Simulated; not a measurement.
# Single-point calculation of C2H6Be2Cl2

- system: C2H6Be2Cl2
- method: RKS B97M-V/def2-TZVP

The geometry comes from this level: PBE-D4/def2-SVP.

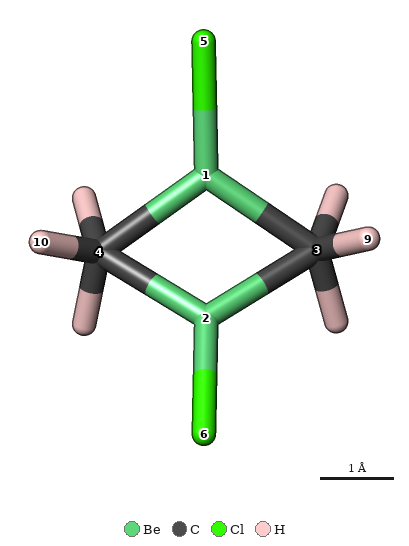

*The input geometry (stick view, seen at a tilt; atoms are numbered from 1 in the order of the input). Sticks mark near contacts.*

### Input
```yaml
crystal:
  periodic: [false, false, false]
  atoms:
    - {symbol: Be, position_ang: [-0.237029, 0.859921, -0.482610]}
    - {symbol: Be, position_ang: [0.585103, -0.766131, 0.314879]}
    - {symbol: C, position_ang: [-0.502084, -0.820807, -1.158310]}
    - {symbol: C, position_ang: [0.249104, 0.752452, 1.280326]}
    - {symbol: Cl, position_ang: [-0.369877, 2.447895, -1.465006]}
    - {symbol: Cl, position_ang: [1.894399, -2.037767, 0.730841]}
    - {symbol: H, position_ang: [-0.771278, -1.813116, -0.722893]}
    - {symbol: H, position_ang: [-1.493826, -0.383304, -1.426299]}
    - {symbol: H, position_ang: [0.023174, -1.024548, -2.112214]}
    - {symbol: H, position_ang: [1.150923, 1.337247, 1.548812]}
    - {symbol: H, position_ang: [-0.623285, 1.440057, 1.394346]}
    - {symbol: H, position_ang: [0.094685, 0.008101, 2.098119]}
basis:
  gaussian: {orbitals: def2-TZVP, initial_orbitals: start.molden}
hamiltonian: {xc: {name: B97M-V}}
scf: {omitted_lower_state_checks: [starts]}
output: {orbitals: {seedname: orbitals}}
```

Machine: 4 threads of Arm Neoverse V1, 23 GiB of memory available, shared host.

Run as:
```bash
dft run in.yaml --threads 4 --pin off --events-out ev --progress --plain --max-ram 4787MiB
```

### Log
```
Functional definition: B97M-V
  name "B97M-V"
  cite "Mardirossian & Head-Gordon, J. Chem. Phys. 142, 074111 (2015) doi:10.1063/1.4907719"
  cite "Becke, J. Chem. Phys. 107, 8554 (1997) doi:10.1063/1.475007"
  cite "Vydrov & Van Voorhis, J. Chem. Phys. 133, 244103 (2010) doi:10.1063/1.3521275"
  # Of w^i u^j: cxij and so on, Table III.
  parameter cx00 = 1.000
  parameter cx01 = 1.308
  parameter cx02 = 1.901
  parameter cx10 = 0.416
  parameter cx11 = 3.070
  parameter css00 = 1.000
  parameter css02 = -1.855
  parameter css10 = -5.668
  parameter css32 = -20.497
  parameter css42 = -20.364
  parameter cos00 = 1.000
  parameter cos01 = 1.573
  parameter cos03 = -6.298
  parameter cos10 = 2.535
  parameter cos32 = -6.427
  parameter b = 6.0
  parameter c = 0.01
  gx(w, u) = cx00 + cx01*u + cx02*u^2 + (cx10 + cx11*u)*w
  gss(w, u) = css00 + css02*u^2 + css10*w + (css32*w^3 + css42*w^4)*u^2
  gos(w, u) = cos00 + cos01*u + cos03*u^3 + cos10*w + cos32*w^3*u^2
  exchange = spin_sum(e_x_unif_s*gx(b97_w, b97_u_x))
  correlation = spin_sum(e_c_pw_mod_same_spin*gss(b97_w, b97_u_same))
      + integral(e_c_pw_mod_opposite_spin*gos(b97_w_opposite, b97_u_opposite)) + vv10(b, c)
these checks for a lower state are left out or cut short: starts
1418 factors; their error is unknown
mean field evaluation 1: about -28021.1367 eV, gradient 2.1e1 eV
mean field evaluation 2: about -28021.3308 eV, gradient 2.5e-1 eV
mean field evaluation 4: about -28021.3190 eV, gradient 3.8e-4 eV
mean field -28021.31903178 eV, -1029.7644808858 hartree, gradient 7.6e-6 eV, S^2 0.000000; 0 other end points of the search recorded, 0 dependent functions left out
reference -28021.31910696 eV, -1029.7644836484 hartree; 30, 30 occupied and 180, 180 virtual orbitals, 1418 factors
Total energy: -28021.31910696 eV, -1029.7644836484 hartree
Checks for a lower state left out: starts
```

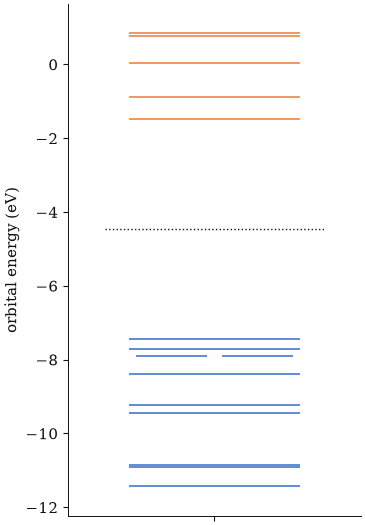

*Orbital energies near the frontier; the dotted line parts filled from empty levels, and levels within 0.02 eV of each other stand side by side.*

Highest filled −7.44 eV, lowest empty −1.47 eV, 5.97 eV apart.

### Key numbers

```tsv
quantity	value
outcome	converged
total energy	−28021.3191 eV
SCF solution under orbital rotations	stable
HOMO	−7.44 eV
LUMO	−1.47 eV
wall time	11 s (CPU time 39 s)
peak memory	0.38 GiB
```
